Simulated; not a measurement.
# λ, α²F and ρ(T) of CoSi2 (Fm-3m), part 2 of 3

Question: is the lattice of CoSi2 (Fm-3m) stable, and if so, what are its coupling constant and resistivity?

DFT PBE, scalar-relativistic, plane waves, PAW.

So far. Step 3 (Relaxation): The largest force is now zero by symmetry and the largest stress component 0.0019 GPa, small enough for phonons. Step 4 (Phonons: q 2×2×2, k 6×6×6): Among the solved wavevectors the lowest mode, translations apart, is 112 cm⁻¹, so these are real on this k mesh. The relaxed cell has a = 5.360 Å (conventional setting).

## 5. Coupling and resistivity: q 2×2×2, k 6×6×6, scattering 8×8×8

The cheapest meshes give a first estimate and the cost of a run.

Contents of input.yaml:

```yaml
crystal:
  lattice:
    - [0.0, 2.6798236633, 2.6798236633]
    - [2.6798236633, 0.0, 2.6798236633]
    - [2.6798236633, 2.6798236633, 0.0]
  atoms:
    - { symbol: Co, position: [0.0, 0.0, 0.0] }
    - { symbol: Si, position: [0.25, 0.25, 0.25] }
    - { symbol: Si, position: [0.75, 0.75, 0.75] }
kpoints:
  mp_grid: { grid: [6, 6, 6] }
hamiltonian:
  xc: pbe
scf:
  occupations: { method: methfessel_paxton, width: 0.2 }
output:
  eigenvalues: true
phonons:
  method: dfpt
  qmesh: [2, 2, 2]
  temperatures: { t_max: 1000, t_step: 50 }
  qpath:
    path:
      - [[0.0, 0.0, 0.0], [0.5, 0.0, 0.5], [0.625, 0.25, 0.625]]
      - [[0.375, 0.375, 0.75], [0.0, 0.0, 0.0], [0.5, 0.5, 0.5], [0.5, 0.25, 0.75], [0.5, 0.0, 0.5]]
    npoints: 10
  electrical_resistivity:
    mesh: [8, 8, 8]
    temperatures: [20.0, 50.0, 80.0, 100.0, 150.0, 200.0, 273.0, 300.0, 400.0, 500.0, 600.0, 800.0]
  superconductivity: { mesh: [8, 8, 8], eliashberg_equations: false }
  electron_occupations: "off"
```

The run is started by

```sh
$ dft run input.yaml --threads 8 --pin off --max-ram 16384MiB --backend cpu --events-out ev --progress --plain --runs-dir out
```

Numbers of over 12 decimals in the logs are rounded to 6 here.

Output:

```text
[...]
Crystal: 3 atoms, lattice volume = 38.490 Å³
Basis set: ecut = 420 eV, 749 PW (Γ), exchange–correlation on 54×54×54 points (8 copies of the dense FFT grid, shifted against one another)
Bands: 17, of which v1, the nominal top of the filled ones, is band 13 counted from 1 (12 counted from 0)
Symmetry: 48 space group operations
k-points: 16 of 216
[...]
SCF iter   1: F=—  HF=-6399.168845 eV  |F-HF|=—  |Δ(HF+E_count)|=         —  Δρ=5.17e-3  dr2=1.12e-2  ethr=1.77e-3  ⟨swp⟩=4.9  Hψ=1352  notcnv=0
[...]
SCF iter   9: F=-6399.168388 eV  HF=-6399.168388 eV  |F-HF|=0.00e0  |Δ(HF+E_count)|=  9.09e-13  S|Δr|=    0.00e0  Δρ=4.19e-8  dr2=4.49e-13  ethr=1.00e-12  ⟨swp⟩=6.2  Hψ=1107  notcnv=0
SCF 1 converged in 9 iterations: F = -6399.168388 eV  dr2 = 4.49e-13
[...]
SCF iter   1: F=—  HF=-6399.168845 eV  |F-HF|=—  |Δ(HF+E_count)|=         —  Δρ=5.17e-3  dr2=1.12e-2  ethr=1.77e-3  ⟨swp⟩=4.9  Hψ=1352  notcnv=0
[...]
SCF iter   9: F=-6399.168388 eV  HF=-6399.168388 eV  |F-HF|=1.82e-12  |Δ(HF+E_count)|=  9.09e-13  S|Δr|=    0.00e0  Δρ=4.27e-8  dr2=4.74e-13  ethr=1.00e-12  ⟨swp⟩=2.7  Hψ=577  notcnv=0
SCF 2 converged in 9 iterations: F = -6399.168388 eV  dr2 = 4.74e-13
[...]
SCF converged after 9 iterations
[...]
Free energy (F): -6399.168388 eV
[...]
Internal energy: -6399.164482 eV  (E = F + TS)
E sigma→0 (E₀):  -6399.167412 eV
Entropy (-TS):   -0.003907 eV (-1.302 meV/atom)
Fermi energy:    12.974448 eV
[...]
--- Band table (eV; the first three rows and the last of 16) ---
  k-point 0: bands = [... 9 lower, 10.9599, 13.5863, 16.2748, 16.2748, 16.2748, 16.2833, 16.2833, 16.2833]
  k-point 1: bands = [... 9 lower, 10.8573, 13.0297, 14.6234, 14.7959, 14.7959, 17.1808, 17.1808, 17.8709]
  k-point 2: bands = [... 9 lower, 10.8837, 11.2545, 13.3041, 13.3041, 15.4370, 16.4816, 16.4816, 17.2035]
  k-point 15: bands = [... 9 lower, 10.7954, 10.9159, 11.3986, 12.0284, 15.3062, 17.2560, 18.0997, 21.3040]
[...]
ASR residual: 3.439e-5 → 0.000e0 eV/Å²; symmetrization residual: 6.475e-8 eV/Å²
  ASR residual per site (eV/Å²): 3.44e-5 4.90e-7 4.90e-7
  Γ frequencies (cm⁻¹): 0.00 0.00 0.00 322.27 322.27 322.27 328.96 328.96 328.96
--- Phonons (arbitrary-q DFPT): 3 irreducible q on the 2×2×2 mesh ---
[...]
interpolated dispersion: 62 rows × 9 modes
[...]
--- Electrical resistivity: potentials and phonons of a 2×2×2 supercell ---
  scattering by harmonic phonons alone, with no dipole-dipole term; scattering by other electrons, impurities, surfaces and spin disorder is left out, and so is spin–orbit coupling
  the resistivity is that of a variational response, whose dependence on the energy is improved iteratively
  at the Fermi level of each mesh (of a tensor a third of its trace):
           mesh   spin    states/(eV spin)  plasma energy (eV)         λ      λ_tr    ħω_log (meV)
          8×8×8                     0.5455              6.0965    0.4197    0.4102          25.254
          4×4×4                     0.4717              5.8974    0.3406    0.3412          26.729
  resistivity on the deck's mesh, µΩ·cm:
     T (K)       trace/3  mesh converged            xx            yy            zz    lowest order   relaxation time
     20.00     4.2733e-3              no     4.2733e-3     4.2733e-3     4.2733e-3       8.5140e-3         1.1954e-2
     50.00     2.2948e-1              no     2.2948e-1     2.2948e-1     2.2948e-1       3.2277e-1         3.2119e-1
     80.00     9.5301e-1              no     9.5301e-1     9.5301e-1     9.5301e-1        1.1831e0          1.1217e0
    100.00      1.6862e0              no      1.6862e0      1.6862e0      1.6862e0        1.9857e0          1.8821e0
    150.00      4.0195e0              no      4.0195e0      4.0195e0      4.0195e0        4.3704e0          4.2675e0
    200.00      6.5699e0              no      6.5699e0      6.5699e0      6.5699e0        6.8929e0          6.8831e0
    273.00      1.0225e1              no      1.0226e1      1.0226e1      1.0225e1        1.0520e1          1.0649e1
    300.00      1.1540e1              no      1.1540e1      1.1540e1      1.1540e1        1.1836e1          1.2006e1
    400.00      1.6273e1              no      1.6273e1      1.6273e1      1.6273e1        1.6613e1          1.6898e1
    500.00      2.0871e1              no      2.0871e1      2.0871e1      2.0871e1        2.1299e1          2.1653e1
    600.00      2.5396e1              no      2.5396e1      2.5396e1      2.5396e1        2.5943e1          2.6334e1
    800.00      3.4349e1              no      3.4349e1      3.4349e1      3.4349e1        3.5248e1          3.5590e1
  mean free path at 20 K (of a tensor a third of its trace): 23624 nm by what each carries, 22482 by the Fermi surface alone
  Hall coefficient in a weak field at 20 K (a third of the trace): 2.081e-10 m³/C (how far it moves between the two finest meshes is not known); by each state's relaxation time: 1.367e-10 m³/C; by a constant relaxation time: 2.281e-10 m³/C
[...]
the resistivity times a path that all electrons share, by the Fermi surface of the deck's mesh alone (a third of the trace): 9.607e-16 Ω·m²
  not converged in the mesh (λ; λ_tr; the resistivity at 20 K by 44.93 %; the resistivity at 50 K by 25.43 %; the resistivity at 80 K by 21.85 %; the resistivity at 100 K by 19.88 %; the resistivity at 150 K by 16.46 %; the resistivity at 200 K by 14.69 %; the resistivity at 273 K by 13.48 %; the resistivity at 300 K by 13.23 %; the resistivity at 400 K by 12.72 %; the resistivity at 500 K by 12.51 %; the resistivity [...]
  vibrations of 8 cells: unjudged by the run; compare a larger repeat
  the changes of the potential over all sites missed a rigid shift's by 0.00 % (the site terms' by 0.01 %)
  between the force constants' wavevectors the phonons are obtained by Fourier interpolation alone: phonons.electron_occupations is off
--- Superconductivity: potentials and phonons of a 2×2×2 supercell ---
  pairing by harmonic phonons, in the closed forms alone; spin fluctuations are left out, and so is spin–orbit coupling
           mesh         λ    ħω_log (meV)  μ* declared at (meV)
          8×8×8    0.4197          25.254               31.008
          4×4×4    0.3406          26.729               32.028
  λ by the species' shares of the modes' patterns: Co 0.1722, Si 0.2475
  transition temperature on the deck's mesh (K), isotropic and anisotropic, restricted to the Fermi surface (FSR) and over the full bandwidth (FBW), and the last with the density of states resolved in a narrower window:
        μ*   McMillan   Allen–Dynes      iso. FSR      iso. FBW    aniso. FSR    aniso. FBW  narrow window
      0.08      2.381         2.427             -             -             -             -              -
      0.10      1.600         1.628             -             -             -             -              -
      0.12      0.998         1.014             -             -             -             -              -
      0.13      0.761         0.773             -             -             -             -              -
      0.14      0.564         0.573             -             -             -             -              -
      0.16      0.280         0.284             -             -             -             -              -
      0.20      0.037         0.037             -             -             -             -              -
  not judged without the Eliashberg equations: between neighbouring meshes, the two finest first, λ moves by 18.84 %
  vibrations of 8 cells: unjudged by the run; compare a larger repeat
[...]
```

The job ended after 9.7 s (8 threads of Arm Neoverse V2, shared host; peak memory 0.63 GiB; 59 s of CPU time).

Numbers from this step:

```yaml
resistivity_at_300_k: 11.54 μΩ cm
coupling_constant_lambda: 0.4197
density_of_states_at_the_fermi_level: 0.5455 states/eV a spin and cell
log_mean_phonon_energy_omega_log: 25.25 meV
transport_coupling_constant_lambda_tr: 0.4102, 0.4102, 0.4102 (xx, yy, zz)
drude_plasma_energy: 6.097, 6.097, 6.097 eV (xx, yy, zz)
resistivity_times_mean_free_path: 9.607, 9.607, 9.607 × 10⁻¹⁶ Ω m² (xx, yy, zz)
second_moment_phonon_energy_omega: 31.01 meV
```

The Eliashberg function α²F has structure finer than the step of the table below, so its rows give means over 2.5 meV, whole bins alone (the curve runs from 0.18 to 45.9 meV). Peaks (meV: height): α²F 19.97: 0.146, 30.04: 0.12, 38.68: 0.524, 42.27: 0.570, 45.15: 0.633; α²F tr 19.97: 0.176, 30.04: 0.149, 37.96: 0.436, 42.27: 0.565, 45.15: 0.604.

Table of Eliashberg function α²F by phonon energy; means over each step:

| phonon energy (meV) | α²F | α²F tr |
| --- | --- | --- |
| 2.5 | 2.2e-4 | 4.2e-5 |
| 5.0 | 0.00299 | 8.4e-4 |
| 7.5 | 0.0158 | 0.00580 |
| 10.0 | 0.0340 | 0.0168 |
| 12.5 | 0.0621 | 0.0424 |
| 15.0 | 0.102 | 0.0962 |
| 17.5 | 0.124 | 0.137 |
| 20.0 | 0.140 | 0.167 |
| 22.5 | 0.102 | 0.122 |
| 25.0 | 0.0637 | 0.0783 |
| 27.5 | 0.0299 | 0.0307 |
| 30.0 | 0.0910 | 0.115 |
| 32.5 | 0.0376 | 0.0479 |
| 35.0 | 0.185 | 0.210 |
| 37.5 | 0.427 | 0.382 |
| 40.0 | 0.258 | 0.234 |
| 42.5 | 0.357 | 0.347 |

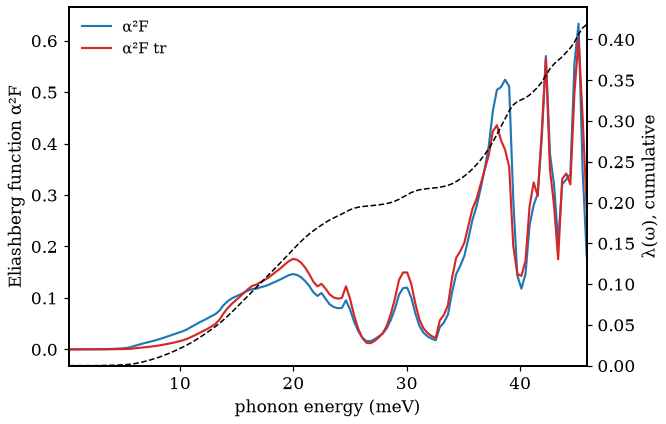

Eliashberg function α²F, plotted against phonon energy. The dashed line is the running λ.

By its own test the run is not converged in the mesh. λ = 0.420 and 11.5 μΩ cm at 300 K. The run's own test puts 13 % between its two finest meshes on the component of the resistivity at 300 K that moves most, so it is not converged. By the run's own test λ moves by 19 % between its two finest scattering meshes.

## 6. Coupling and resistivity: q 2×2×2, k 8×8×8, scattering 12×12×12

The next rung changes the k mesh of the density and its response; the scattering mesh, which samples the Fermi surface; the phonon self-energy between the q points, now taken in.

input.yaml: that of step 5 with these lines changed.

```diff
@@ -10,3 +10,3 @@
 kpoints:
-  mp_grid: { grid: [6, 6, 6] }
+  mp_grid: { grid: [8, 8, 8] }
 hamiltonian:
@@ -27,5 +27,4 @@
   electrical_resistivity:
-    mesh: [8, 8, 8]
+    mesh: [12, 12, 12]
     temperatures: [20.0, 50.0, 80.0, 100.0, 150.0, 200.0, 273.0, 300.0, 400.0, 500.0, 600.0, 800.0]
-  superconductivity: { mesh: [8, 8, 8], eliashberg_equations: false }
-  electron_occupations: "off"
+  superconductivity: { mesh: [12, 12, 12] }
```

Output:

```text
[...]
Crystal: 3 atoms, lattice volume = 38.490 Å³
Basis set: ecut = 420 eV, 749 PW (Γ), exchange–correlation on 54×54×54 points (8 copies of the dense FFT grid, shifted against one another)
Bands: 17, of which v1, the nominal top of the filled ones, is band 13 counted from 1 (12 counted from 0)
Symmetry: 48 space group operations
k-points: 29 of 512
[...]
gaps at the Fermi level over the full bandwidth under μ* = 0.1, 0.315 K: 0.115 to 0.283 meV
[...]
converged in the mesh: between neighbouring meshes, the two finest first, λ moves by 0.98 % and 15.84 % and the anisotropic transition temperature over the full bandwidth at μ* = 0.13 by 2.22 % and 184.62 %; converged means that the two finest part by at most 2.00 % and 5.00 %
  vibrations of 8 cells: unjudged by the run; compare a larger repeat
[...]
[key lines of the parts left out:]
SCF converged after 9 iterations
Free energy (F): -6399.174013 eV
Fermi energy:    12.817816 eV
```

The job ended after 49 s (8 threads; peak memory 2.4 GiB).

Numbers from this step:

```
zero point energy                                 : 0.1545 eV/cell
highest frequency, solved or plainly interpolated : 378.5 cm⁻¹
Debye temperature (second moment)                 : 537 K
resistivity at 300 K                              : 10.79 μΩ cm
coupling constant λ                               : 0.4001
density of states at the Fermi level              : 0.524 states/eV a spin and cell
log mean phonon energy ħω_log                     : 25.79 meV
transport coupling constant λ_tr                  : 0.3929, 0.3929, 0.3929 (xx, yy, zz)
Drude plasma energy                               : 6.189, 6.189, 6.189 eV (xx, yy, zz)
resistivity times mean free path                  : 9.634, 9.634, 9.634 × 10⁻¹⁶ Ω m² (xx, yy, zz)
second-moment phonon energy ħω₂                   : 31.37 meV
```

Phonon-limited, linearised Boltzmann equation on a 12x12x12 mesh. The resistivity, along x by temperature:

| temperature (K) | resistivity, along x (μΩ cm) |
| --- | --- |
| 20 | 0.00286 |
| 50 | 0.205 |
| 80 | 0.893 |
| 100 | 1.59 |
| 150 | 3.78 |
| 200 | 6.16 |
| 273 | 9.56 |
| 300 | 10.8 |
| 400 | 15.2 |
| 500 | 19.5 |
| 600 | 23.8 |
| 800 | 32.1 |

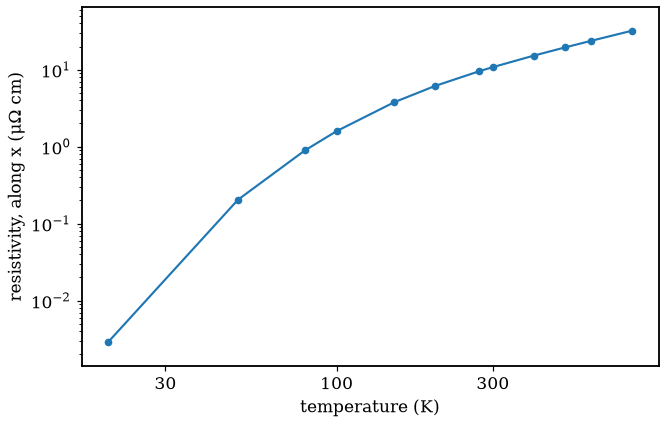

Resistivity, along x, plotted against temperature.

Some states were left unconverged by the eigensolver. By its own test the run is not converged in the mesh. λ = 0.400 and 10.8 μΩ cm at 300 K, against 0.420 and 11.5 in the run with q 2×2×2, k 6×6×6, scattering 8×8×8 (-4.7 % and -6.5 %). The run's own test puts 8 % between its two finest meshes on the component of the resistivity at 300 K that moves most, more than that change.

## 7. Resistivity: q 3×3×3, k 9×9×9, scattering 16×16×16

The next rung changes the q mesh, which sets the reach of the force constants and couplings; the k mesh of the density and its response; the scattering mesh, which samples the Fermi surface.

input.yaml, the sections that differ from step 6:

```yaml
kpoints:
  mp_grid: { grid: [9, 9, 9] }
phonons:
  method: dfpt
  qmesh: [3, 3, 3]
  temperatures: { t_max: 1000, t_step: 50 }
  qpath:
    path:
      - [[0.0, 0.0, 0.0], [0.5, 0.0, 0.5], [0.625, 0.25, 0.625]]
      - [[0.375, 0.375, 0.75], [0.0, 0.0, 0.0], [0.5, 0.5, 0.5], [0.5, 0.25, 0.75], [0.5, 0.0, 0.5]]
    npoints: 10
  electrical_resistivity:
    mesh: [16, 16, 16]
    temperatures: [20.0, 50.0, 80.0, 100.0, 150.0, 200.0, 273.0, 300.0, 400.0, 500.0, 600.0, 800.0]
  superconductivity: { mesh: [16, 16, 16] }
# crystal, hamiltonian, scf, output: as in step 6
```

Output:

```text
[...]
Crystal: 3 atoms, lattice volume = 38.490 Å³
Basis set: ecut = 420 eV, 749 PW (Γ), exchange–correlation on 54×54×54 points (8 copies of the dense FFT grid, shifted against one another)
Bands: 17, of which v1, the nominal top of the filled ones, is band 13 counted from 1 (12 counted from 0)
Symmetry: 48 space group operations
k-points: 35 of 729
[...]
none_found: no transition down to 0.1 K
[...]
not converged in the mesh (λ, the transition temperature): between neighbouring meshes, the two finest first, λ moves by 5.64 % and 18.72 % and the anisotropic transition temperature over the full bandwidth at μ* = 0.13 by 51.28 % and 71.71 %; converged means that the two finest part by at most 2.00 % and 5.00 %
  vibrations of 27 cells: unjudged by the run; compare a larger repeat
[...]
[key lines of the parts left out:]
SCF converged after 10 iterations
Free energy (F): -6399.170854 eV
Fermi energy:    12.821035 eV
```

The job ended after 2.7 min (8 threads; peak memory 4.4 GiB).

This step gave:

```yaml
highest_frequency_solved_or_plainly_interpolated: 380.9 cm⁻¹
debye_temperature_second_moment: 538 K
resistivity_at_300_k: 10.31 μΩ cm
coupling_constant_lambda: 0.3973
density_of_states_at_the_fermi_level: 0.5221 states/eV a spin and cell
log_mean_phonon_energy_omega_log: 25.34 meV
transport_coupling_constant_lambda_tr: 0.385, 0.385, 0.385 (xx, yy, zz)
drude_plasma_energy: 6.27, 6.27, 6.27 eV (xx, yy, zz)
resistivity_times_mean_free_path: 9.502, 9.502, 9.502 × 10⁻¹⁶ Ω m² (xx, yy, zz)
second_moment_phonon_energy_omega: 31.34 meV
```

Some states were left unconverged by the eigensolver. By its own test the run is not converged in the mesh. λ = 0.397 and 10.3 μΩ cm at 300 K, against 0.400 and 10.8 in the run with q 2×2×2, k 8×8×8, scattering 12×12×12 (-0.7 % and -4.4 %). The run's own test puts 12 % between its two finest meshes on the component of the resistivity at 300 K that moves most, more than that change.

(Part 2 of 3 ends here.)

[Logs are printed without paths, hosts, clocks, repeated set-up lines and the standing remarks that a program may print on its own settings, such as how far it seeks lower states.]

[Hosts, paths, dates, database ids (printed as entryN), source tags and the programs' standing remarks are cut or masked in the printed files.]
